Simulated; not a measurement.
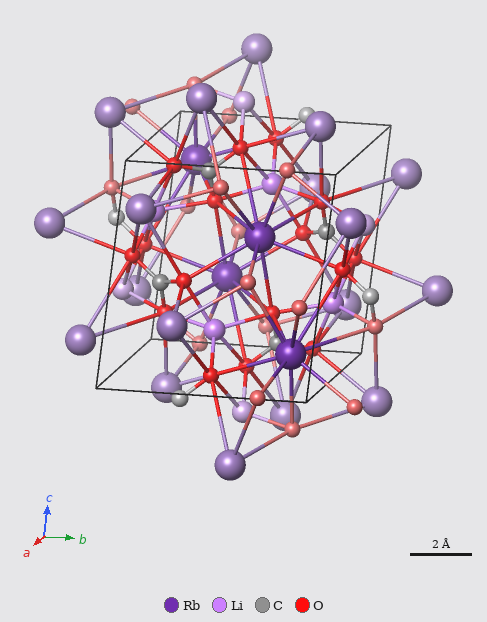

The structure as given in the input (ball-and-stick view of the cell of the calculation, seen slightly off an axis; neighbours outside the cell are drawn fainter).

Field-gradient calculation, with input and output: RbLiCO₃ (part 1 of 2)

- system: RbLiCO₃ (P2₁/c, 24 atoms in the cell)
- method: DFT, LDA, plane waves, PAW, no spin polarisation

Figures and captions count atoms from 1; the log counts them from 0 in places.

### The program's output
```
Rb: output.efg is read without spin–orbit coupling, which moves field gradients at and beside such atoms by some per cent and up to a factor of two; PAW files take it under magnetization.noncollinear and magnetization.spin_orbit
Engine: dft, x86_64-unknown-linux-gnu
Pseudopotentials: kind: paw
Pseudopotential: Rb, paw, valence charge 9, recommended cutoff 420 eV (normal), Rb.paw
Pseudopotential: Li, paw, valence charge 3, recommended cutoff 420 eV (normal), Li.paw
Pseudopotential: C, paw, valence charge 4, recommended cutoff 420 eV (normal), C.paw
Pseudopotential: O, paw, valence charge 6, recommended cutoff 420 eV (normal), O.paw
Functional definition: SPW92
  exchange = slater_x
  correlation = pw_c
Crystal: 24 atoms, lattice volume = 334.643 Å³
Basis set: ecut = 420 eV, 6547 PW (Γ)
Bands: 92, of which v1, the nominal top of the filled ones, is band 68 counted from 1 (67 counted from 0)
Symmetry: 4 space group operations
Space group: P21/c (ITA 14), of the structure as read, at distance tolerance 6.9e-5 Å
k-points: 10 of 27
Non-local potential: Rb, projectors of the file, l = 0: 3, l = 1: 2, l = 2: 2
Non-local potential: Li, projectors of the file, l = 0: 3, l = 1: 2, l = 2: 1
Non-local potential: C, projectors of the file, l = 0: 2, l = 1: 2, l = 2: 1
Non-local potential: O, projectors of the file, l = 0: 2, l = 1: 2, l = 2: 1
PAW form: soft (Blöchl's): semilocal exchange-correlation on the pseudo side does not see the compensation charge
PAW frozen core: Rb, regenerated for the run's functional, and the local potential with it (the file was generated under x = pbe(κ = 0.804, μ = 0.2195149727645171), c = pbe(β = 0.06672455060314922))
PAW frozen core: C, regenerated for the run's functional, and the local potential with it (the file was generated under x = pbe(κ = 0.804, μ = 0.2195149727645171), c = pbe(β = 0.06672455060314922))
PAW frozen core: O, regenerated for the run's functional, and the local potential with it (the file was generated under x = pbe(κ = 0.804, μ = 0.2195149727645171), c = pbe(β = 0.06672455060314922))
PAW one-centre angular grid: Rb, 110 points (default); XC on 64 Gauss nodes
PAW one-centre angular grid: Li, 110 points (default); XC on 64 Gauss nodes
PAW one-centre angular grid: C, 110 points (default); XC on 64 Gauss nodes
PAW one-centre angular grid: O, 110 points (default); XC on 64 Gauss nodes
Initial density: superposition of atomic densities (neutral atoms: chi_scale 0, normalization atom), corrected by the library's trained network
Initial wavefunctions: pseudopotential atomic-orbital guess
Functional: x = slater, c = lda
SCF iter   1: F=—  HF=-21139.916676 eV  |F-HF|=—  |Δ(HF+E_count)|=         —  Δρ=1.13e-2  dr2=3.75e-1  ethr=1.77e-3  ⟨swp⟩=6.4  Hψ=3951  notcnv=0  defer=96
preconditioner: auto → Resta (q_TF=auto, 2.348 Å⁻¹)  ε∞=3.2  [insulator: Δε(μ)=4.138 eV  Ē_g=15.163 eV  σ=0.020 eV  W_gap=1.00  n_scr=70 (ndim 8)  ℏωp=22.2 eV  f_vac=0.087  D(μ)=0.00/eV (n_scr^D=0)  ε∞_Penn≈3.2]
SCF iter   2: F=—  HF=-21139.798468 eV  |F-HF|=—  |Δ(HF+E_count)|=   1.18e-1  Δρ=3.73e-3  dr2=3.08e-2  ethr=2.76e-4  ⟨swp⟩=2.0  Hψ=1472  notcnv=0  defer=186
SCF iter   3: F=—  HF=-21139.787987 eV  |F-HF|=—  |Δ(HF+E_count)|=   1.05e-2  Δρ=1.57e-3  dr2=7.09e-3  ethr=2.26e-5  ⟨swp⟩=2.0  Hψ=1468  notcnv=0  defer=186
SCF iter   4: F=—  HF=-21139.785978 eV  |F-HF|=—  |Δ(HF+E_count)|=   2.01e-3  Δρ=3.94e-4  dr2=3.86e-4  ethr=5.21e-6  ⟨swp⟩=2.0  Hψ=1410  notcnv=0  defer=186
SCF iter   5: F=—  HF=-21139.785973 eV  |F-HF|=—  |Δ(HF+E_count)|=   5.64e-6  Δρ=1.19e-4  dr2=4.03e-5  ethr=2.84e-7  ⟨swp⟩=2.5  Hψ=1098  notcnv=0  defer=186
SCF iter   6: F=—  HF=-21139.786226 eV  |F-HF|=—  |Δ(HF+E_count)|=   2.54e-4  Δρ=8.68e-5  dr2=2.05e-5  ethr=2.96e-8  ⟨swp⟩=2.0  Hψ=1334  notcnv=0  defer=186
SCF iter   7: F=—  HF=-21139.786223 eV  |F-HF|=—  |Δ(HF+E_count)|=   2.82e-6  Δρ=2.59e-5  dr2=2.00e-6  ethr=1.50e-8  ⟨swp⟩=2.2  Hψ=1099  notcnv=0  defer=186
SCF iter   8: F=-21139.786223 eV  HF=-21139.786223 eV  |F-HF|=2.94e-8  |Δ(HF+E_count)|=   4.03e-8  Δρ=5.06e-6  dr2=8.18e-8  ethr=7.35e-11  ⟨swp⟩=17.3  Hψ=8755  notcnv=0
SCF 1 converged in 8 iterations: F = -21139.786223 eV  dr2 = 8.18e-8
  greatest PAW one-centre occupation: 1.000 electrons in one spin orbital (limit 2), on the Li atom at site 7 (counted from 0), in its partial waves of l = 0
```

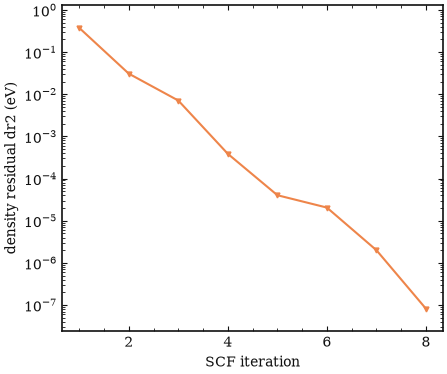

Convergence of the self-consistent field: density residual dr2 against the SCF iteration. The residual falls at every step.

```
SCF converged after 8 iterations
Free energy (F): -21139.786223 eV
Harris-Foulkes:  -21139.786223 eV  (|F-HF|=2.94e-8)
Internal energy: -21139.786223 eV  (E = F + TS)
E sigma→0 (E₀):  -21139.786223 eV
Fermi energy:    5.271403 eV
--- Per-component energies (eV) ---
  E_band       = -1031.401078
  E_kinetic    = 3320.149010
  E_local      = -8890.915333  (includes V_loc(G=0)·N_el)
  E_nonlocal   = 1290.790087
  E_hartree    = 2941.123006
  E_xc         = -1616.030782
  E_vxc        = -1952.563021  (∫ρ·V_xc dr)
  E_paw        = -12304.568682  (= ΣΔE_a)
  E_vpaw       = -681.142542  (= ΣTr[D̂ρ^β])
  E_aug_tail   = 0.030446  (compensation charges beyond the density's cutoff)
  E_ewald      = -5882.863400
  E_core_change = 2.499425  (= ΣΔE_core)
  E_smearing   = -0.000000  (= −TS)
  E_closure    = -0.000000  (closes the sum)
  Σ components = -21139.786223   (vs F -21139.786223, Δ=0.00e0)
--- Forces (eV/Å), atoms counted from 1 ---
  atom   1  Rb     0.06100053     0.02082634    -0.03298634
  atom   2  Rb    -0.06100053     0.02082634     0.03298634
  atom   3  Rb    -0.06100053    -0.02082634     0.03298634
  atom   4  Rb     0.06100053    -0.02082634    -0.03298634
  atom   5  Li    -0.00019154    -0.00960064     0.00537850
  atom   6  Li     0.00019154    -0.00960064    -0.00537850
  atom   7  Li     0.00019154     0.00960064    -0.00537850
  atom   8  Li    -0.00019154     0.00960064     0.00537850
  atom   9  C     -0.01368741    -0.00575221    -0.01065990
  atom  10  C      0.01368741    -0.00575221     0.01065990
  atom  11  C      0.01368741     0.00575221     0.01065990
  atom  12  C     -0.01368741     0.00575221    -0.01065990
  atom  13  O      0.01618848     0.50613676     0.37563026
  atom  14  O     -0.01618848     0.50613676    -0.37563026
  atom  15  O     -0.01618848    -0.50613676    -0.37563026
  atom  16  O      0.01618848    -0.50613676     0.37563026
  atom  17  O      0.40588117    -0.49506271     0.19699137
  atom  18  O     -0.40588117    -0.49506271    -0.19699137
  atom  19  O     -0.40588117     0.49506271    -0.19699137
  atom  20  O      0.40588117     0.49506271     0.19699137
  atom  21  O     -0.26895251     0.01890687    -0.58205122
  atom  22  O      0.26895251     0.01890687     0.58205122
  atom  23  O      0.26895251    -0.01890687     0.58205122
  atom  24  O     -0.26895251    -0.01890687    -0.58205122
  max |Σ_I F_I| component: 1.11e-16 eV/Å
--- Stress (GPa, compression-positive) ---
       -3.801883       0.000000      -0.843437
        0.000000      -4.880671       0.000000
       -0.843437       0.000000      -4.887939
  P = ⅓ Tr σ = -4.5235 GPa (-45.235 kbar)
--- PAW observables at the nuclei: V_zz in 10²¹ V/m², potentials from the cell's mean, atoms counted from 1 ---
  atom   1  Rb V_zz =    +3.542279   η = 0.6163   by run symmetry: allowed   C_q = +11.4345 MHz
            electrostatic potential = -5304.670887 V   contact ρ = 360321.677542 e/Å³
  atom   2  Rb V_zz =    +3.542279   η = 0.6163   by run symmetry: allowed   C_q = +11.4345 MHz
            electrostatic potential = -5304.670887 V   contact ρ = 360321.677542 e/Å³
  atom   3  Rb V_zz =    +3.542279   η = 0.6163   by run symmetry: allowed   C_q = +11.4345 MHz
            electrostatic potential = -5304.670887 V   contact ρ = 360321.677542 e/Å³
  atom   4  Rb V_zz =    +3.542279   η = 0.6163   by run symmetry: allowed   C_q = +11.4345 MHz
            electrostatic potential = -5304.670887 V   contact ρ = 360321.677542 e/Å³
  atom   5  Li V_zz =    -0.050148   η = 0.3338   by run symmetry: allowed   C_q = +0.0486 MHz
            electrostatic potential = -166.605062 V   contact ρ = 91.363143 e/Å³
  atom   6  Li V_zz =    -0.050148   η = 0.3338   by run symmetry: allowed   C_q = +0.0486 MHz
            electrostatic potential = -166.605062 V   contact ρ = 91.363143 e/Å³
  atom   7  Li V_zz =    -0.050148   η = 0.3338   by run symmetry: allowed   C_q = +0.0486 MHz
            electrostatic potential = -166.605062 V   contact ρ = 91.363143 e/Å³
  atom   8  Li V_zz =    -0.050148   η = 0.3338   by run symmetry: allowed   C_q = +0.0486 MHz
            electrostatic potential = -166.605062 V   contact ρ = 91.363143 e/Å³
  atom   9  C  V_zz =    +2.564721   η = 0.1511   by run symmetry: allowed
            electrostatic potential = -408.056249 V   contact ρ = 850.674034 e/Å³
  atom  10  C  V_zz =    +2.564721   η = 0.1511   by run symmetry: allowed
            electrostatic potential = -408.056249 V   contact ρ = 850.674034 e/Å³
  atom  11  C  V_zz =    +2.564721   η = 0.1511   by run symmetry: allowed
            electrostatic potential = -408.056249 V   contact ρ = 850.674034 e/Å³
  atom  12  C  V_zz =    +2.564721   η = 0.1511   by run symmetry: allowed
            electrostatic potential = -408.056249 V   contact ρ = 850.674034 e/Å³
  atom  13  O  V_zz =   +11.395628   η = 0.9867   by run symmetry: allowed   C_q = -7.0484 MHz
            electrostatic potential = -618.950240 V   contact ρ = 2124.033737 e/Å³
  atom  14  O  V_zz =   +11.395628   η = 0.9867   by run symmetry: allowed   C_q = -7.0484 MHz
            electrostatic potential = -618.950240 V   contact ρ = 2124.033737 e/Å³
  atom  15  O  V_zz =   +11.395628   η = 0.9867   by run symmetry: allowed   C_q = -7.0484 MHz
            electrostatic potential = -618.950240 V   contact ρ = 2124.033737 e/Å³
  atom  16  O  V_zz =   +11.395628   η = 0.9867   by run symmetry: allowed   C_q = -7.0484 MHz
            electrostatic potential = -618.950240 V   contact ρ = 2124.033737 e/Å³
  atom  17  O  V_zz =   -11.095110   η = 0.9209   by run symmetry: allowed   C_q = +6.8626 MHz
            electrostatic potential = -619.033046 V   contact ρ = 2124.478288 e/Å³
  atom  18  O  V_zz =   -11.095110   η = 0.9209   by run symmetry: allowed   C_q = +6.8626 MHz
            electrostatic potential = -619.033046 V   contact ρ = 2124.478288 e/Å³
  atom  19  O  V_zz =   -11.095110   η = 0.9209   by run symmetry: allowed   C_q = +6.8626 MHz
            electrostatic potential = -619.033046 V   contact ρ = 2124.478288 e/Å³
  atom  20  O  V_zz =   -11.095110   η = 0.9209   by run symmetry: allowed   C_q = +6.8626 MHz
            electrostatic potential = -619.033046 V   contact ρ = 2124.478288 e/Å³
  atom  21  O  V_zz =   +11.036185   η = 0.8646   by run symmetry: allowed   C_q = -6.8261 MHz
            electrostatic potential = -618.895232 V   contact ρ = 2124.293072 e/Å³
  atom  22  O  V_zz =   +11.036185   η = 0.8646   by run symmetry: allowed   C_q = -6.8261 MHz
            electrostatic potential = -618.895232 V   contact ρ = 2124.293072 e/Å³
  atom  23  O  V_zz =   +11.036185   η = 0.8646   by run symmetry: allowed   C_q = -6.8261 MHz
            electrostatic potential = -618.895232 V   contact ρ = 2124.293072 e/Å³
  atom  24  O  V_zz =   +11.036185   η = 0.8646   by run symmetry: allowed   C_q = -6.8261 MHz
            electrostatic potential = -618.895232 V   contact ρ = 2124.293072 e/Å³
--- Band table (eV; the first three rows and the last of 10) ---
  k-point 0: bands = ["-38.8350", "-38.8337", "-38.8252", "-38.8241", "-21.5222", "-21.4840", "-21.4808", "-21.4697", "-18.2152", "-18.1982", "-18.1969", "-18.1714", "-15.1782", "-15.1644", "-15.1321", "-15.1080", "-14.9705", "-14.9569", "-14.9330", "-14.9203", "-5.9997", "-5.8949", "-5.8783", "-5.8079", "-5.7394", "-5.6922", "-5.6868", "-5.6772", "-5.6498", "-5.5914", "-5.5872", "-5.5316", "-4.1288", "-4.0296", "-3.9975", "-3.9073", "-2.9436", "-2.6985", "-2.6199", "-2.5970", "-2.4551", "-2.4459", "-2.4174", "-2.3518", "-2.3251", "-2.3199", "-2.2762", "-2.1689", "0.5198", "0.8649", "0.9313", "1.1290", "1.2807", "1.3545", "1.4115", "1.4567", "1.5057", "1.5504", "1.6317", "1.6393", "1.6622", "1.7069", "1.7456", "1.7967", "2.4270", "2.6902", "2.9425", "3.0567", "7.4312", "8.3707", "8.5064", "8.6762", "8.8858", "9.8402", "10.0867", "10.2320", "10.2434", "10.4379", "10.5901", "10.7956", "10.8949", "11.0817", "11.3243", "11.3859", "11.5317", "11.8731", "11.9497", "12.0369", "12.2726", "12.3305", "13.0560", "13.0912"]
  k-point 1: bands = ["-38.8347", "-38.8340", "-38.8249", "-38.8243", "-21.5123", "-21.4933", "-21.4776", "-21.4720", "-18.2154", "-18.2066", "-18.1929", "-18.1792", "-15.1761", "-15.1693", "-15.1257", "-15.1136", "-14.9570", "-14.9498", "-14.9244", "-14.9176", "-5.9758", "-5.9308", "-5.9170", "-5.8212", "-5.8089", "-5.7969", "-5.7668", "-5.7095", "-5.6820", "-5.6156", "-5.5885", "-5.5807", "-4.0252", "-3.9448", "-3.8776", "-3.8016", "-2.7613", "-2.6232", "-2.5836", "-2.5662", "-2.4376", "-2.4373", "-2.3946", "-2.3264", "-2.3041", "-2.2856", "-2.2556", "-2.2385", "0.5794", "0.7308", "1.0104", "1.1292", "1.1423", "1.1992", "1.3951", "1.4093", "1.5306", "1.5380", "1.5567", "1.6199", "1.6354", "1.6439", "1.7505", "1.7627", "2.4238", "2.5441", "3.0080", "3.0746", "7.9464", "8.4385", "8.5275", "8.6907", "8.7390", "9.1715", "9.9978", "10.3272", "10.3336", "10.4094", "10.4312", "10.9851", "11.0460", "11.1191", "11.3032", "11.4518", "11.6265", "11.6452", "12.1458", "12.1839", "12.2948", "12.3217", "13.0182", "13.1255"]
  k-point 2: bands = ["-38.8346", "-38.8340", "-38.8249", "-38.8243", "-21.5123", "-21.4919", "-21.4797", "-21.4721", "-18.2162", "-18.2115", "-18.1838", "-18.1749", "-15.1689", "-15.1619", "-15.1286", "-15.1163", "-14.9576", "-14.9505", "-14.9403", "-14.9307", "-5.9668", "-5.8946", "-5.8841", "-5.8574", "-5.8172", "-5.7597", "-5.6985", "-5.6585", "-5.6065", "-5.5945", "-5.5608", "-5.5387", "-4.0232", "-3.9210", "-3.9190", "-3.9049", "-2.9192", "-2.7787", "-2.6693", "-2.6214", "-2.4720", "-2.4493", "-2.4137", "-2.4007", "-2.3698", "-2.3601", "-2.2357", "-2.1840", "0.6119", "0.8040", "0.9318", "1.1094", "1.2593", "1.2890", "1.3323", "1.4282", "1.5131", "1.5240", "1.6825", "1.6872", "1.7017", "1.7404", "1.7749", "1.7976", "2.5489", "2.8031", "2.8115", "2.9971", "7.9101", "8.4477", "8.5343", "8.6922", "8.8740", "9.1875", "9.8576", "9.9038", "10.0631", "10.2813", "10.6430", "10.8779", "11.1929", "11.2564", "11.3672", "11.5685", "11.7031", "11.8766", "11.9016", "12.2190", "12.4212", "12.6180", "12.9218", "12.9781"]
  k-point 9: bands = ["-38.8345", "-38.8342", "-38.8247", "-38.8245", "-21.5036", "-21.4886", "-21.4857", "-21.4770", "-18.2141", "-18.2089", "-18.1865", "-18.1834", "-15.1722", "-15.1667", "-15.1211", "-15.1161", "-14.9549", "-14.9518", "-14.9340", "-14.9300", "-5.9753", "-5.9294", "-5.8740", "-5.8167", "-5.7395", "-5.7350", "-5.6960", "-5.6577", "-5.6343", "-5.6127", "-5.6028", "-5.5675", "-3.9703", "-3.9135", "-3.8724", "-3.8621", "-2.8268", "-2.7251", "-2.6979", "-2.6385", "-2.5430", "-2.5380", "-2.4941", "-2.4596", "-2.3789", "-2.3159", "-2.2961", "-2.2421", "0.6415", "0.7481", "0.9243", "1.0228", "1.2645", "1.3457", "1.3925", "1.4515", "1.5076", "1.5691", "1.5930", "1.6512", "1.7494", "1.7600", "1.8262", "1.8475", "2.6207", "2.7424", "2.8702", "2.9595", "8.1536", "8.4040", "8.5488", "8.6636", "9.0052", "9.3372", "9.8334", "9.9052", "10.3075", "10.4132", "10.4767", "10.6528", "10.8695", "10.9252", "11.2547", "11.3181", "11.5327", "11.6663", "11.9238", "12.1418", "12.5730", "12.7849", "12.9518", "13.0591"]
--- Löwdin populations: 24 sites ---
  site symbol       q [e]
     0     Rb      8.1351
     1     Rb      8.1351
     2     Rb      8.1351
     3     Rb      8.1351
     4     Li      2.2711
     5     Li      2.2711
     6     Li      2.2711
     7     Li      2.2711
     8      C      3.3835
     9      C      3.3835
    10      C      3.3835
    11      C      3.3835
    12      O      6.6454
    13      O      6.6454
    14      O      6.6454
    15      O      6.6454
    16      O      6.6074
    17      O      6.6074
    18      O      6.6074
    19      O      6.6074
    20      O      6.6625
    21      O      6.6625
    22      O      6.6625
    23      O      6.6625
  spilling = 0.008676 (of n_electrons = 136.000000)
```

Cost: the run behind this (24 atoms in its input) took 33 s of wall time on one thread of Intel Xeon Platinum 8488C (Sapphire Rapids), with a peak memory of 0.75 GiB. Launch command: `dft run input.yaml --threads 1 --pin off --max-ram 3072MiB --backend cpu --events-out ev --progress --plain --runs-dir out`. The host was shared with other jobs. The program was a development build.
